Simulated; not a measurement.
# Formation energy and levels of the vacancy V_N in AlN (F-43m)

Wanted: the transition levels of a vacancy in AlN (F-43m), from a cell of 54 host atoms with 1 N taken out.

Program: an electronic-structure code. Level of theory: place-levels on r2SCAN runs: charge-transition levels and formation energies with image-charge correction and potential alignment at the atomic sites; PAW set soft_1. Results are calculated unless marked as measured.

## 1. The starting structure

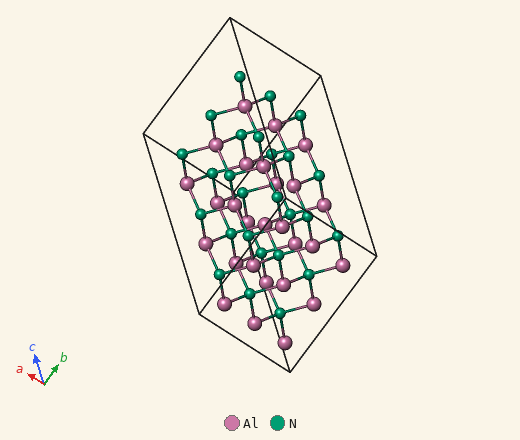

The cell as given, from a free direction (aluminium pink, nitrogen teal).

The cell holds 53 atoms: 27 Al and 26 N. Its edges and angles: a = 8.991 Å, b = 8.991 Å, c = 8.991 Å, α = 60.0°, β = 60.0°, γ = 60.0°. It derives from AlN (space group F-43m). Nearest the centre at fractional (0.417, 0.417, 0.417): Al32 at 1.84 Å, Al28 at 1.84 Å, Al27 at 1.84 Å, Al44 at 1.84 Å, N24 at 3.00 Å, N16 at 3.00 Å, N10 at 3.00 Å, N12 at 3.00 Å.

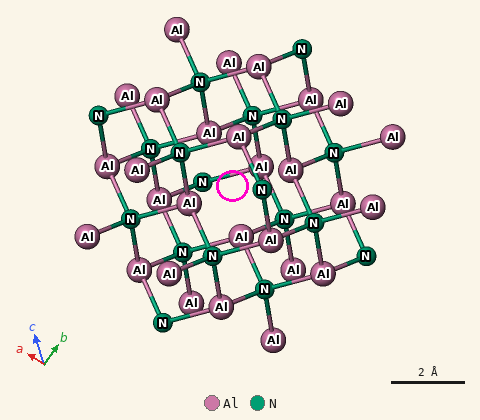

The atoms within 5 Å of the centre. A ring marks the centre wherever it is empty.

As a file:

```xyz
53
Lattice="0.0000 6.3576 6.3576 6.3576 0.0000 6.3576 6.3576 6.3576 0.0000" Properties=species:S:1:pos:R:3 pbc="T T T"
Al    0.0000    0.0000    0.0000
N     1.0596    1.0596    1.0596
Al    2.1192    2.1192    0.0000
N     3.1788    3.1788    1.0596
Al    4.2384    4.2384    0.0000
N     5.2980    5.2980    1.0596
Al    2.1192    0.0000    2.1192
N     3.1788    1.0596    3.1788
Al    4.2384    2.1192    2.1192
N     5.2980    3.1788    3.1788
Al    6.3576    4.2384    2.1192
N     7.4172    5.2980    3.1788
Al    4.2384    0.0000    4.2384
N     5.2980    1.0596    5.2980
Al    6.3576    2.1192    4.2384
N     7.4172    3.1788    5.2980
Al    8.4768    4.2384    4.2384
N     9.5363    5.2980    5.2980
Al    0.0000    2.1192    2.1192
N     1.0596    3.1788    3.1788
Al    2.1192    4.2384    2.1192
N     3.1788    5.2980    3.1788
Al    4.2384    6.3576    2.1192
N     5.2980    7.4172    3.1788
Al    2.1192    2.1192    4.2384
N     3.1788    3.1788    5.2980
Al    4.2384    4.2384    4.2384
Al    6.3576    6.3576    4.2384
N     7.4172    7.4172    5.2980
Al    4.2384    2.1192    6.3576
N     5.2980    3.1788    7.4172
Al    6.3576    4.2384    6.3576
N     7.4172    5.2980    7.4172
Al    8.4768    6.3576    6.3576
N     9.5363    7.4172    7.4172
Al    0.0000    4.2384    4.2384
N     1.0596    5.2980    5.2980
Al    2.1192    6.3576    4.2384
N     3.1788    7.4172    5.2980
Al    4.2384    8.4768    4.2384
N     5.2980    9.5363    5.2980
Al    2.1192    4.2384    6.3576
N     3.1788    5.2980    7.4172
Al    4.2384    6.3576    6.3576
N     5.2980    7.4172    7.4172
Al    6.3576    8.4768    6.3576
N     7.4172    9.5363    7.4172
Al    4.2384    4.2384    8.4768
N     5.2980    5.2980    9.5363
Al    6.3576    6.3576    8.4768
N     7.4172    7.4172    9.5363
Al    8.4768    8.4768    8.4768
N     9.5363    9.5363    9.5363
```

Screening for the image-charge correction: ε∞ = 4.64, ε0 = 8.51, computed on the host (DFPT, PBEsol, on the r2SCAN cell), and a cell off the functional's own equilibrium shifts the ionic part.

The relaxed host is scaled by −3.0 % along all axes; the dielectric constants are those of the unstrained host.

The cell's shortest repeat is 9.0 Å.

## 2. Charge states

A transition level is the Fermi level at which two charge states cost the same, so each charge needs its own total energy, at its own relaxed structure.

Each atom starts 0.05 Å or so off its site in a random direction: a symmetric start keeps its symmetry, and would miss off-centre moves and Jahn–Teller distortions. Forces are taken at one point at (¼, ¼, ¼). The cell holds 1 electron more than the neutral one, with a uniform background that keeps it neutral on the whole.

The sampling was tested on the host first: at the k-points planned (1x1x1 shifted 0.25 0.25 0.25) its energy lies 0.046 eV an atom from the dense-mesh value, so the final energies take a denser sampling.

One state's input; the others differ in charge, spin, start and seed, and in occupations where the table says so.

Contents of qm1.relax/input.yaml:

```yaml
crystal:
  lattice:
    - [0.0, 2.11918806, 2.11918806]
    - [2.11918806, 0.0, 2.11918806]
    - [2.11918806, 2.11918806, 0.0]
  atoms:
    - { symbol: Al, position: [0.0, 0.0, 0.0] }
    - { symbol: "N", position: [0.25, 0.25, 0.25] }
  supercell: [3, 3, 3]
  defects: [{ vacancy: 27 }]
total_charge: -1
basis:
  ecutwfc: 500
  xc_grid: 2
hamiltonian:
  xc: r2scan
  pseudopotentials: { kind: paw, paw: { folder: soft_1 } }
kpoints:
  mp_grid: { grid: [1, 1, 1], shift: [0.25, 0.25, 0.25] }
scf:
  occupations: { method: fixed }
  max_iter: 100
output:
  forces: true
  charged_corrections: { epsilon: 4.64, static_epsilon: 8.51 }
relax:
  f_tol: 0.02
  max_steps: 80
  random_displacement: { amplitude: 0.05, seed: 7202 }
checkpoint:
  write: "../qm1.relax.run"
  compress: false
  write_wavefunctions: true
  write_every: 100000
```

On the command line:

```
dft run input.yaml --threads 4 --pin off --max-ram 7536MiB --backend cpu --events-out ev --progress --plain --runs-dir out
```

Defect states can disperse in a cell of this size, so the energy is taken again at a 2×2×2 shifted mesh, on the relaxed structure.

The run of this state that the levels use, under r2SCAN:

Contents of qm1.point/input.yaml:

```yaml
crystal:
  checkpoint: "../qm1.relax.run"
  host: checkpoint
total_charge: -1
basis:
  ecutwfc: 500
  xc_grid: 2
hamiltonian:
  xc: r2scan
  pseudopotentials: { kind: paw, paw: { folder: soft_1 } }
kpoints:
  mp_grid: { grid: [2, 2, 2], shift: [0.5, 0.5, 0.5] }
scf:
  occupations: { method: fermi_dirac, width: 0.01 }
  max_iter: 100
output:
  forces: true
  eigenvalues: true
  charged_corrections:
    epsilon: 4.64
    static_epsilon: 8.51
    defect_position: [0.416667, 0.416667, 0.416667]
  eigenstates: { localisation: true }
  populations: true
  band_densities: [{ bands: [v1, v1] }, { bands: [c1, c1] }]
  write_density: true
  write_potential: true
  volumetric_format: npy
checkpoint:
  read: "../qm1.relax.run"
  write: "../qm1.point.run"
  compress: false
  write_wavefunctions: false
  write_every: 100000
```

Relaxations under r2SCAN at one point at (¼, ¼, ¼); times on 4 threads of Arm Neoverse V2, shared host:

```tsv
charge	moment (μB)	occupations	outcome	steps	largest displacement against the far atoms (Å)	time
−1	0	fixed	converged	13	0.19	77 s
0	1	fixed	converged	7	0.10	2.1 min
+1	0	fixed	converged	5	0.02	35 s
+2	1	fixed	converged	12	0.16	3.8 min
+3	0	fixed	not converged	-	-	48 s
+3	0	fermi-dirac	converged	10	0.32	78 s
+3	2	fixed	converged	9	0.15	2.9 min
```

Single points under r2SCAN at a 2×2×2 shifted mesh; times on 4 threads of Arm Neoverse V2, shared host:

```tsv
charge	moment (μB)	occupations	outcome	time
−1	0	fermi-dirac	converged	41 s
0	1	fermi-dirac	converged	97 s
+1	0	fermi-dirac	converged	36 s
+2	1	fermi-dirac	converged	87 s
+3	0	fermi-dirac	converged	35 s
+3	2	fermi-dirac	converged	91 s
```

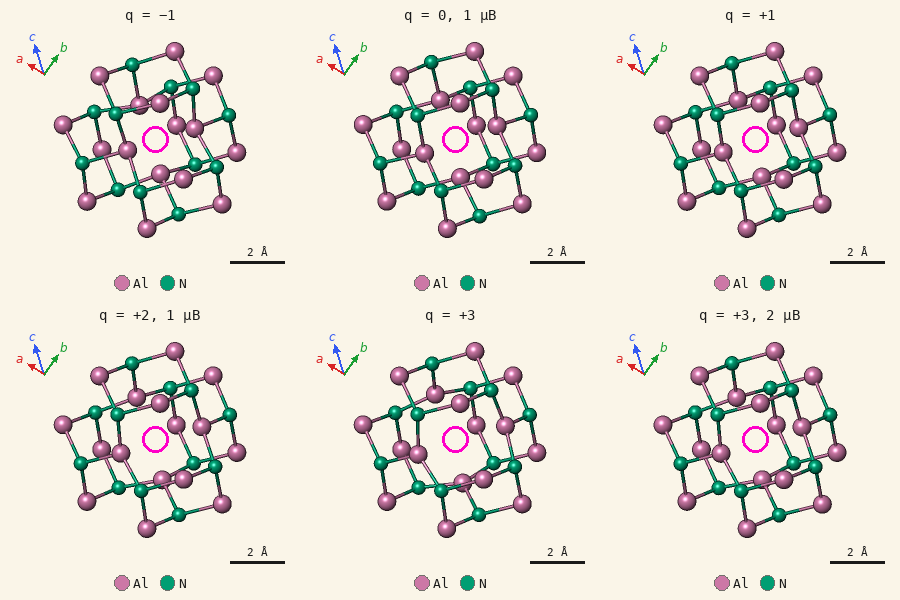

The structures near the centre after relaxation with r2SCAN, by charge. A ring marks the centre wherever it is empty.

Distances (Å) from the ideal centre to the nearest atoms after relaxation with r2SCAN:

```tsv
charge	moment (μB)	1.	2.	3.	4.	5.	6.
−1	0	Al 1.69	Al 1.75	Al 1.75	Al 1.80	N 2.93	N 2.93
0	1	Al 1.77	Al 1.78	Al 1.78	Al 1.82	N 2.94	N 2.95
+1	0	Al 1.85	Al 1.85	Al 1.85	Al 1.85	N 2.97	N 2.98
+2	1	Al 1.98	Al 1.99	Al 1.99	Al 2.00	N 2.98	N 2.98
+3	0	Al 2.14	Al 2.15	Al 2.15	Al 2.15	N 2.98	N 2.98
+3	2	Al 1.98	Al 1.98	Al 1.99	Al 1.99	N 2.98	N 2.98
```

## 3. Levels against the band edges, r2SCAN

A charged cell interacts with its images and the background, and its potential has another zero than the host's. place-levels removes the first by a point-charge model, screened by the static dielectric constant since the ions have relaxed around the charge, and the second by comparing potentials at atoms far from the defect.

The host is a run of the defect-free crystal in the same cutoffs, grids and k-points, so that basis and sampling errors cancel in part in the differences. The host is run in a cell of 2 atoms on a matching mesh. Its band edges are searched through the zone by a band path, so the gap is smaller than, or equal to, that on the mesh. Chemical potentials are energies per atom of N (N2 molecule), run with the same functional and cutoff.

Contents of levels.point.yaml:

```yaml
host:
  run: host.point.run
states: [qm1.point.run, q0_M1.point.run, qp1.point.run, qp2_M1.point.run, qp3.point.run, qp3_M2.point.run]
geometry_from:
  qm1.point.run: qm1.relax.run
  q0_M1.point.run: q0_M1.relax.run
  qp1.point.run: qp1.relax.run
  qp2_M1.point.run: qp2_M1.relax.run
  qp3.point.run: qp3.relax_smeared.run
  qp3_M2.point.run: qp3_M2.relax.run
  host.point.run: host.relax.run
chemical_potentials:
  "N":
    energy: -384.814403
    dataset: "<sha256 of the dataset>"
epsilon: 4.64
static_epsilon: 8.51
vertical:
  - { from: qm1.point.run, to: qm1.point_neutral.run }
  - { from: qp1.point.run, to: qp1.point_neutral.run }
  - { from: qp2_M1.point.run, to: qp2_M1.point_neutral.run }
  - { from: qp3.point.run, to: qp3.point_neutral.run }
  - { from: qp3_M2.point.run, to: qp3_M2.point_neutral.run }
```

On the command line:

```
dft place-levels levels.point.yaml -- --threads 4 --pin off --max-ram 7536MiB
```

Numbers of over 12 decimals in the logs are rounded to 6 here.

What it wrote:

```text
[... repeated set-up lines and file paths are left out, and long positions are rounded to six places ...]
(+3/+2) 0.688 eV beneath the valence edge, in the valence band
(+2/+1) 0.055 eV beneath the valence edge, in the valence band
(+1/0) 3.656 eV above the valence edge, 0.330 eV under the conduction edge
(0/-1) 4.484 eV above the valence edge (+4.533 eV without the band-filling correction), in the conduction band
formation energy of charge +3: +3.224 eV with the Fermi level at the valence edge
formation energy of charge +2: +2.536 eV with the Fermi level at the valence edge
formation energy of charge +1: +2.480 eV with the Fermi level at the valence edge
formation energy of charge 0: +6.137 eV with the Fermi level at the valence edge
formation energy of charge -1: +10.620 eV with the Fermi level at the valence edge
vertical -1 to 0: no energy, since no alignment is typed
  the change from vertical[0].from (qm1.point.run) to vertical[0].to (qm1.point_neutral.run): by its potential at epsilon 4.64 it stands at 0.421 0.420 0.415, with an rms radius of about 2.2 Å (1.3 1.3 1.2 Å across the planes of the cell's vectors); [...]
vertical +1 to 0: no energy, since no alignment is typed
  the change from vertical[1].from (qp1.point.run) to vertical[1].to (qp1.point_neutral.run): by its potential at epsilon 4.64 it stands at 0.415 0.415 0.415, with an rms radius of about 2.8 Å (1.7 1.6 1.6 Å across the planes of the cell's vectors); [...]
vertical +2 to 0: no energy, since no alignment is typed
  the change from vertical[2].from (qp2_M1.point.run) to vertical[2].to (qp2_M1.point_neutral.run): by its potential at epsilon 4.64 it stands at 0.407 0.407 0.406, with an rms radius of about 2.4 Å (1.4 1.4 1.4 Å across the planes of the cell's vectors); [...]
[...]
of vertical[1].from (qp1.point.run): it parts from the run at its places by a charge that spreads by about 1.7 Å along one vector (1.3 Å or more is wide), by its potential at epsilon 4.64, taken for that of held ions (one typed too small widens it), where [...]
  vertical[1].to (qp1.point_neutral.run): levels filled in part (TS 0.001 eV): its energy is of no whole electron's
  of vertical[1].to (qp1.point_neutral.run): its moments are held at its close (magnetization.spin_locking), by a field of 0.018 eV a Bohr magneton, and its energy and levels are of the state that this holds: a run that lets them go can end lower; [...]
  of vertical[2].from (qp2_M1.point.run): stability_check_not_made; [...]
  vertical[2].to (qp2_M1.point_neutral.run): levels filled in part (TS 0.005 eV): its energy is of no whole electron's
  of vertical[2].to (qp2_M1.point_neutral.run): its moments are held at its close (magnetization.spin_locking), by a field of 0.212 eV a Bohr magneton, and its energy and levels are of the state that this holds: a run that lets them go can end lower; [...]
  of vertical[3].from (qp3.point.run): its displacements don't fall off away from the defect: farther atoms stand 0.011 Å off the host's places. [...]
  of vertical[3].to (qp3.point_neutral.run): its displacements don't fall off away from the defect: farther atoms stand 0.011 Å off the host's places. [...]
  vertical[4].from (qp3_M2.point.run): levels filled in part (TS 0.004 eV): its energy is of no whole electron's
  of vertical[4].from (qp3_M2.point.run): its moments are held at its close (magnetization.spin_locking), by a field of 0.163 eV a Bohr magneton, and its energy and levels are of the state that this holds: a run that lets them go can end lower; [...]
  vertical[4].to (qp3_M2.point_neutral.run): levels filled in part (TS 0.004 eV): its energy is of no whole electron's
  of vertical[4].to (qp3_M2.point_neutral.run): its moments are held at its close (magnetization.spin_locking), by a field of 0.190 eV a Bohr magneton, and its energy and levels are of the state that this holds: a run that lets them go can end lower; [...]
```

Wall time 0.55 s (4 threads of Arm Neoverse V2, shared host).

Levels between the charges placed, in eV above the valence top:

```tsv
	gap (eV)	(+3/+2)	(+2/+1)	(+1/0)	(0/−1)
r2SCAN	3.99	-0.69	-0.06	3.66	4.48
```

Corrections by state:

```tsv
charge	moment (μB)	image terms and alignment (eV)	band filling (eV)	ε used	over the lowest of its charge, as the program ranks them, band filling apart (eV)
+3	0.0	1.942	-	8.51	0.000
+2	1.0	0.803	-	8.51	0.000
+1	0.0	0.135	-	8.51	0.000
0	1.0	0.000	-	-	0.000
−1	0.0	0.401	-0.049	8.51	0.000
+3	2.0	1.673	-	8.51	0.359
```

The charged structures listed were also run neutral, and place-levels reads from each pair, by the potential or the spins, how wide the charge is by which they differ; that can be the carrier of either run.

```tsv
charge	rms radius (Å)	spread where it is widest against the cell (Å)	wide from (Å)	reading
+3	2.0	1.16	1.27	narrow
+2	2.4	1.41	1.27	wide
+1	2.8	1.67	1.27	wide
−1	2.2	1.32	1.27	wide
```

The neutral runs of these pairs need not share the spin of the lowest neutral state, and very wide values only mean spread over the cell.

From the program's caveats on the states, each cut to its opening words:

- charge +3: it parts from the run that its charge is read beside by 3 carriers, of which the mean alone is read, by its potential at epsilon 4.64, taken for that of held [...]
- charge +3: its alignment with the host at atomic sites is doubtful: the mean over the far sites moves by -0.5110 eV from their farther parts to their nearer, more than [...]
- charge +3, −1: its displacements don't fall off away from the defect: farther atoms stand 0.011 Å off the host's places
- charge +2 (1 μB): it parts from the run at its places by a charge that spreads by about 1.4 Å along one vector (1.3 Å or more is wide), by its potential at epsilon 4.64, taken [...]
- charge +2 (1 μB): its alignment with the host at atomic sites is doubtful: the mean over the far sites moves by -0.3375 eV from their farther parts to their nearer, more than [...]
- charge +2 (1 μB), 0 (1 μB), +3 (2 μB): flagged: stability check not made
- charge +1: it parts from the run at its places by a charge that spreads by about 1.7 Å along one vector (1.3 Å or more is wide), by its potential at epsilon 4.64, taken [...]
- charge +1: its alignment with the host at atomic sites is doubtful: the mean over the far sites moves by -0.1921 eV from their farther parts to their nearer, more than [...]
- charge 0 (1 μB): its alignment with the host at atomic sites is doubtful: the mean over the far sites moves by -0.0754 eV from their farther parts to their nearer, more than [...]
- charge −1: it parts from the run at its places by a charge that spreads by about 1.3 Å along one vector (1.3 Å or more is wide), by its potential at epsilon 4.64, taken [...]
- charge −1: a band-filling correction moves a carrier to the host's band edge, which changes its energy by -0.049 eV
- charge −1: the host's ions (past the first shell or, of a walk that freed a part, those that it held) aren't shown at rest: they stand up to 0.075 Å off their sites, 0.55 [...]
- charge +3 (2 μB): it parts from the run at its places by a charge that spreads by about 1.9 Å along one vector (1.3 Å or more is wide), by its potential at epsilon 4.64, taken [...]
- charge +3 (2 μB): its alignment with the host at atomic sites is doubtful: the mean over the far sites moves by -0.1792 eV from their farther parts to their nearer, more than [...]

The host's formation energy from the elements is -1.542 eV per atom at this strain; it sets how far the chemical potentials can move.

Limit set by the element alone; other compounds of these elements are not counted. Chemical potentials from the elements' reference states: Al 0.00 eV, N -3.08 eV. Formation energy by charge state (Al-rich; gap 3.99 eV):

```tsv
charge	at valence top (eV)	at conduction bottom (eV)	correction included (eV)
+3	0.14	12.10	1.94
+2	-0.55	7.42	0.80
+1	-0.60	3.38	0.13
0	3.05	3.05	0.00
−1	7.54	3.55	0.35
```

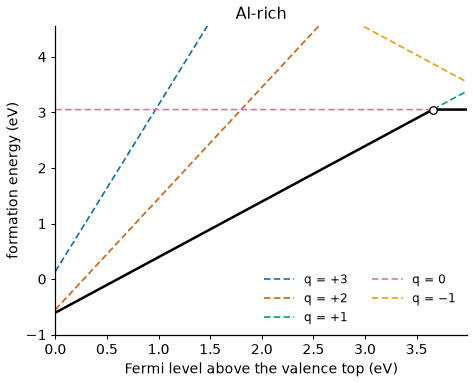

Formation energy against Fermi level; the thick line follows the lowest charge state and circles mark the transition levels.

Limit set by the element alone; other compounds of these elements are not counted. Chemical potentials from the elements' reference states: N 0.00 eV, Al -3.08 eV. Formation energy by charge state (N-rich; gap 3.99 eV):

```tsv
charge	at valence top (eV)	at conduction bottom (eV)	correction included (eV)
+3	3.22	15.18	1.94
+2	2.54	10.51	0.80
+1	2.48	6.47	0.13
0	6.14	6.14	0.00
−1	10.62	6.63	0.35
```

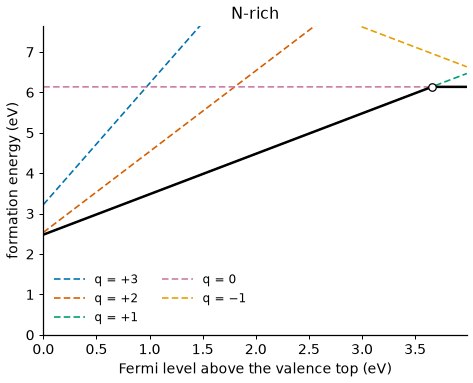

Formation energy against Fermi level; the thick line follows the lowest charge state and circles mark the transition levels.

## 4. Outcome

| Quantity | Value |
| --- | --- |
| gap of the host | 3.99 eV (r2SCAN) |
| level (plus 3/plus 2) | 0.69 eV below the valence top |
| level (plus 2/plus 1) | 0.06 eV below the valence top |
| level (plus 1/0) | 3.66 eV above the valence top |
| level (0/minus 1) | 4.48 eV above the valence top, past the conduction bottom (4.53 eV above the valence top without the band-filling term) |
| lowest of the charges placed, just above the valence top (0.02 eV) | +1 |
| lowest of the charges placed, just below the conduction bottom (0.02 eV) | 0 |
| lowest formation energy at mid-gap of the charges run, Al-rich | 1.39 eV |
| lowest formation energy at mid-gap of the charges run, N-rich | 4.47 eV |

In words: Of the charges placed (−1, 0, +1, +2 and +3), the lowest changes at 3.66 eV (+1/0) above the valence top, in a gap of 3.99 eV. (+2/+1) lies 0.06 eV from a band edge, less than the doubt on such levels. States placed: +3 at 0 μB and 2 μB; +2 at 1 μB; +1 at 0 μB; 0 at 1 μB; −1 at 0 μB. Other spin states or structures, where not listed, weren't placed. The program finds carriers beyond a band edge of the host and adds a band-filling term at charge −1 (-0.05 eV); steps to such a charge show no bound level, and a defect level inside a band would be read the same way. Corrections reach 1.9 eV, so the cell is small for these charges and their levels are rough. The program doubts the alignment of potentials for at least one state, a sign that the cell is small. Keep in mind: the images are only 9.0 Å apart; r2SCAN makes the gap too small and tends to spread out bound carriers; where a gas molecule sets a chemical potential or the host's formation energy, its binding is uncorrected; force components of up to 0.28 eV/Å remain in a run at the final settings.

[Logs are printed without paths, hosts, clocks, repeated set-up lines and the standing remarks that a program may print on its own settings, such as how far it seeks lower states.]

[Hosts, paths, dates, database ids (printed as entryN), source tags and the programs' standing remarks are cut or masked in the printed files.]

[Where a table of states has a column of steps, it counts the stored structures, which are thinned; the runs took as many ionic steps or more.]

[A defect's name tells the site on which it was built; relaxed atoms can leave that site.]

[For some hosts the program warned that the k-mesh of the response run may be too coarse for force constants and the static dielectric constant; such warnings are not shown here.]
